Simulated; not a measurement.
**Single-point calculation, with input and output: InGaN₂**

The run: single-point calculation of InGaN₂ (P3m1, 4 atoms in the cell). Method and program: DFT LDA, scalar-relativistic, plane waves, PAW, no spin polarisation.

The structure derives from a Materials Project entry. Figures and captions count atoms from 1; the log counts them from 0 in places.

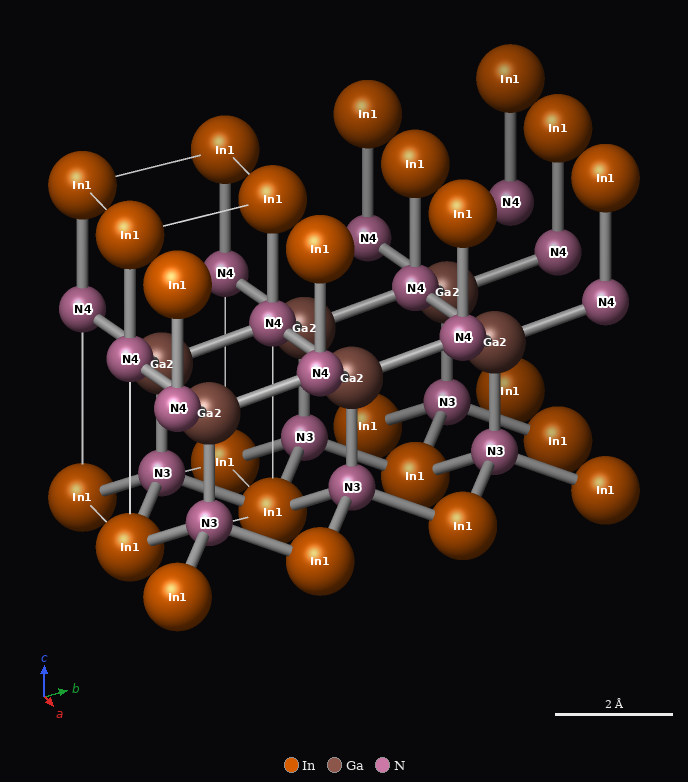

Fig. 1: The input geometry (ball-and-stick view of the cell of the calculation, repeated 2 × 3 × 1, seen slightly off an axis; atoms are numbered from 1 in the order of the input).

The input
```yaml
crystal:
  lattice:
    - [3.3992882054, 0.0, 0.0]
    - [-1.6996441027, 2.9438699407, 0.0]
    - [0.0, 0.0, 5.551613]
  atoms:
    - { symbol: In, position: [0.0, 0.0, 0.998402] }
    - { symbol: Ga, position: [0.66666667, 0.33333333, 0.495356] }
    - { symbol: "N", position: [0.66666667, 0.33333333, 0.145617] }
    - { symbol: "N", position: [0.0, 0.0, 0.602224] }
basis:
  ecutwfc: 520.0
kpoints:
  mp_grid: { grid: [6, 6, 4] }
hamiltonian:
  xc: lda
  pseudopotentials: { kind: paw }
scf:
  occupations: { method: gaussian, width: 0.1 }
output:
  forces: true
  stress: true
  eigenvalues: true
```

Hardware: 1 thread of Arm Neoverse N1, 98 GiB of memory available, shared host.

Command:
```bash
dft run input.yaml --threads 1 --pin off --max-ram 2048MiB --backend cpu --events-out ev --progress --plain --runs-dir out
```

What the program printed
```
Engine: dft, aarch64-unknown-linux-gnu
Pseudopotentials: kind: paw
Pseudopotential: In, paw, valence charge 13, recommended cutoff 420 eV (normal), In.paw
Pseudopotential: Ga, paw, valence charge 13, recommended cutoff 420 eV (normal), Ga.paw
Pseudopotential: N, paw, valence charge 5, recommended cutoff 420 eV (normal), N.paw
Functional definition: SPW92
  exchange = slater_x
  correlation = pw_c
Crystal: 4 atoms, lattice volume = 55.555 Å³
Basis set: ecut = 520 eV, 1509 PW (Γ)
Bands: 22, of which v1, the nominal top of the filled ones, is band 18 counted from 1 (17 counted from 0)
Symmetry: 6 space group operations
Space group: P3m1 (ITA 156), of the structure as read, at distance tolerance 3.8e-5 Å
k-points: 24 of 144 (time reversal used)
Non-local potential: In, projectors of the file, l = 0: 2, l = 1: 2, l = 2: 2, l = 3: 2
Non-local potential: Ga, projectors of the file, l = 0: 2, l = 1: 2, l = 2: 3, l = 3: 1
Non-local potential: N, projectors of the file, l = 0: 2, l = 1: 2, l = 2: 1
PAW form: soft (Blöchl's): semilocal exchange-correlation on the pseudo side does not see the compensation charge
PAW frozen core: In, regenerated for the run's functional, and the local potential with it (the file was generated under x = pbe(κ = 0.804, μ = 0.2195149727645171), c = pbe(β = 0.06672455060314922))
PAW frozen core: Ga, regenerated for the run's functional, and the local potential with it (the file was generated under x = pbe(κ = 0.804, μ = 0.2195149727645171), c = pbe(β = 0.06672455060314922))
PAW frozen core: N, regenerated for the run's functional, and the local potential with it (the file was generated under x = pbe(κ = 0.804, μ = 0.2195149727645171), c = pbe(β = 0.06672455060314922))
PAW one-centre angular grid: In, 590 points (default); XC on 64 Gauss nodes
PAW one-centre angular grid: Ga, 590 points (default); XC on 64 Gauss nodes
PAW one-centre angular grid: N, 110 points (default); XC on 64 Gauss nodes
Initial density: superposition of atomic densities (neutral atoms: chi_scale 0, normalization atom), corrected by the library's trained network
Initial wavefunctions: pseudopotential atomic-orbital guess
Functional: x = slater, c = lda
SCF iter   1: F=—  HF=-9912.768517 eV  |F-HF|=—  |Δ(HF+E_count)|=         —  Δρ=1.52e-2  dr2=1.33e-1  ethr=1.77e-3  ⟨swp⟩=5.3  Hψ=2242  notcnv=0
preconditioner: auto → Resta (q_TF=auto, 2.538 Å⁻¹)  ε∞=4.9  [insulator: Δε(μ)=0.099 eV  Ē_g=15.210 eV  σ=0.100 eV  W_gap=0.50  n_scr=22 (ndim 8)  ℏωp=29.9 eV  f_vac=0.013  D(μ)=0.18/eV (n_scr^D=0)  ε∞_Penn≈4.9]
SCF iter   2: F=—  HF=-9912.733701 eV  |F-HF|=—  |Δ(HF+E_count)|=   3.48e-2  Δρ=4.26e-3  dr2=4.87e-3  ethr=3.68e-4  ⟨swp⟩=2.2  Hψ=939  notcnv=0
SCF iter   3: F=—  HF=-9912.732108 eV  |F-HF|=—  |Δ(HF+E_count)|=   1.59e-3  Δρ=1.78e-3  dr2=1.12e-3  ethr=1.35e-5  ⟨swp⟩=3.0  Hψ=1022  notcnv=0
SCF iter   4: F=—  HF=-9912.731738 eV  |F-HF|=—  |Δ(HF+E_count)|=   3.69e-4  Δρ=5.01e-4  dr2=1.29e-4  ethr=3.12e-6  ⟨swp⟩=2.6  Hψ=966  notcnv=0
SCF iter   5: F=—  HF=-9912.731709 eV  |F-HF|=—  |Δ(HF+E_count)|=   2.98e-5  Δρ=1.85e-4  dr2=1.82e-5  ethr=3.60e-7  ⟨swp⟩=2.0  Hψ=921  notcnv=0
SCF iter   6: F=—  HF=-9912.731706 eV  |F-HF|=—  |Δ(HF+E_count)|=   2.84e-6  Δρ=5.65e-5  dr2=1.77e-6  ethr=5.06e-8  ⟨swp⟩=3.0  Hψ=961  notcnv=0
SCF iter   7: F=-9912.731706 eV  HF=-9912.731706 eV  |F-HF|=1.20e-8  |Δ(HF+E_count)|=   2.32e-7  Δρ=8.58e-6  dr2=5.84e-8  ethr=2.78e-10  ⟨swp⟩=4.0  Hψ=2137  notcnv=0
SCF 1 converged in 7 iterations: F = -9912.731706 eV  dr2 = 5.84e-8
  greatest PAW one-centre occupation: 0.995 electrons in one spin orbital (limit 2), on the Ga atom at site 1 (counted from 0), in its partial waves of l = 2
```

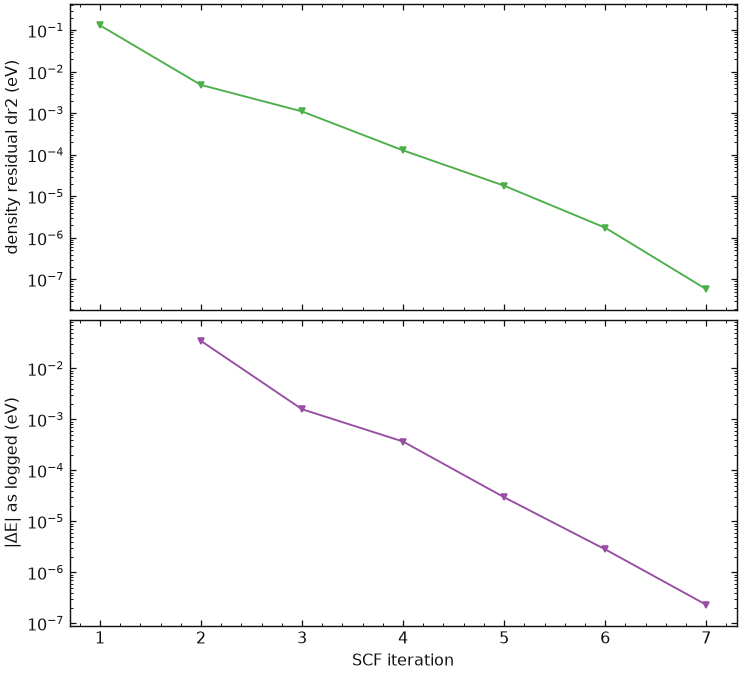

Fig. 2: Convergence of the self-consistent field: density residual dr2 and size of the energy change against the SCF iteration. The residual falls at every step.

```
SCF converged after 7 iterations
Free energy (F): -9912.731706 eV
Harris-Foulkes:  -9912.731706 eV  (|F-HF|=1.20e-8)
Internal energy: -9912.731378 eV  (E = F + TS)
E sigma→0 (E₀):  -9912.731542 eV
Entropy (-TS):   -0.000328 eV (-0.082 meV/atom)
Fermi energy:    8.990310 eV
--- Per-component energies (eV) ---
  E_band       = -36.480620
  E_kinetic    = 616.778027
  E_local      = -3309.400455  (includes V_loc(G=0)·N_el)
  E_nonlocal   = 897.010763
  E_hartree    = 1418.467390
  E_xc         = -397.941066
  E_vxc        = -307.743145  (∫ρ·V_xc dr)
  E_paw        = -6171.906578  (= ΣΔE_a)
  E_vpaw       = -770.069702  (= ΣTr[D̂ρ^β])
  E_aug_tail   = 0.000014  (compensation charges beyond the density's cutoff)
  E_ewald      = -2967.912576
  E_core_change = 2.173104  (= ΣΔE_core)
  E_smearing   = -0.000328  (= −TS)
  E_closure    = -0.000000  (closes the sum)
  Σ components = -9912.731706   (vs F -9912.731706, Δ=0.00e0)
--- Forces (eV/Å), atoms counted from 1 ---
  atom   1  In     0.00000000     0.00000000     0.06173142
  atom   2  Ga     0.00000000    -0.00000000    -0.06332864
  atom   3  N      0.00000000     0.00000000    -0.05878085
  atom   4  N      0.00000000     0.00000000     0.06039448
  max |Σ_I F_I| component: 1.64e-5 eV/Å
--- Stress (GPa, compression-positive) ---
       -9.510123       0.000000      -0.000000
        0.000000      -9.510123       0.000000
       -0.000000       0.000000      -9.257244
  P = ⅓ Tr σ = -9.4258 GPa (-94.258 kbar)
--- Band table (eV; the first three rows and the last of 24) ---
  k-point 0: bands = ["-6.0975", "-5.9008", "-4.9014", "-4.9014", "-4.7605", "-4.7568", "-4.7568", "-4.4317", "-4.4317", "-4.0599", "-4.0599", "-2.7060", "2.4185", "7.7125", "7.7125", "8.5717", "8.8672", "8.8672", "9.0881", "11.9182", "16.1275", "17.6191"]
  k-point 1: bands = ["-6.0446", "-5.8633", "-4.9020", "-4.9020", "-4.7594", "-4.7594", "-4.6340", "-4.4277", "-4.4277", "-4.0614", "-4.0614", "-3.2232", "3.2718", "7.0300", "7.8160", "7.8160", "8.7525", "8.7525", "10.4272", "11.9369", "15.6990", "17.6445"]
  k-point 2: bands = ["-5.9998", "-5.8187", "-4.9024", "-4.9024", "-4.7622", "-4.7622", "-4.4237", "-4.4237", "-4.2624", "-4.0630", "-4.0630", "-3.9339", "4.8259", "5.3576", "7.9542", "7.9542", "8.6031", "8.6031", "11.2877", "11.8895", "15.1650", "17.1900"]
  k-point 23: bands = ["-6.0610", "-5.7076", "-4.8310", "-4.7979", "-4.7653", "-4.7547", "-4.3108", "-4.2709", "-4.1571", "-4.1161", "-2.6740", "-1.8766", "2.8974", "3.5615", "4.9741", "5.4575", "7.1321", "7.6887", "13.9131", "14.1537", "14.6191", "15.6324"]
```

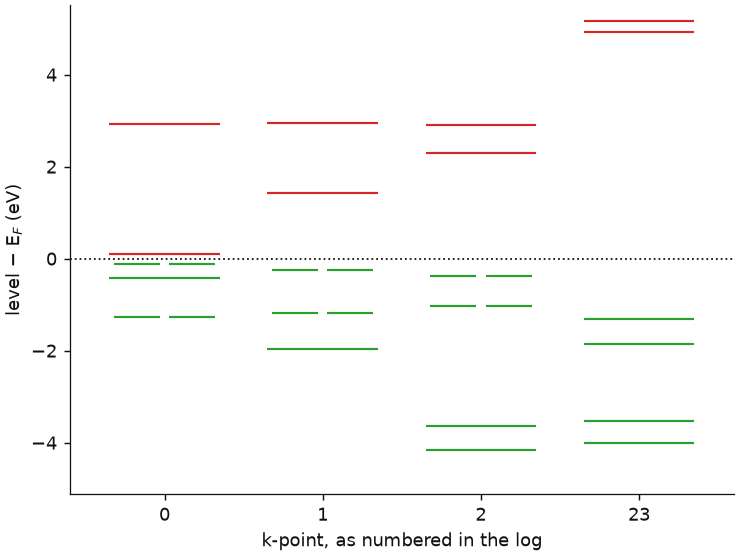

Fig. 3: Kohn–Sham levels near the Fermi level (dotted) at the few k-points that the log prints; levels within 0.02 eV of each other stand side by side. Among these points the highest filled and lowest empty levels are 0.22 eV apart, which is the gap on the mesh.

Key numbers

```csv
quantity,value
outcome,converged
space group (tolerance 0.01 Å),P3m1 (156)
electrons treated,36
free energy,−9912.7317 eV
Fermi energy,8.990 eV
gap on the k-point mesh,0.22 eV
pressure,−9.43 GPa
largest force (length of the vector),0.063 eV/Å
wall time,7.2 s
peak memory,0.31 GiB
```

The cell is under a tension of 9.4 GPa at this level, so it is not at its equilibrium volume.
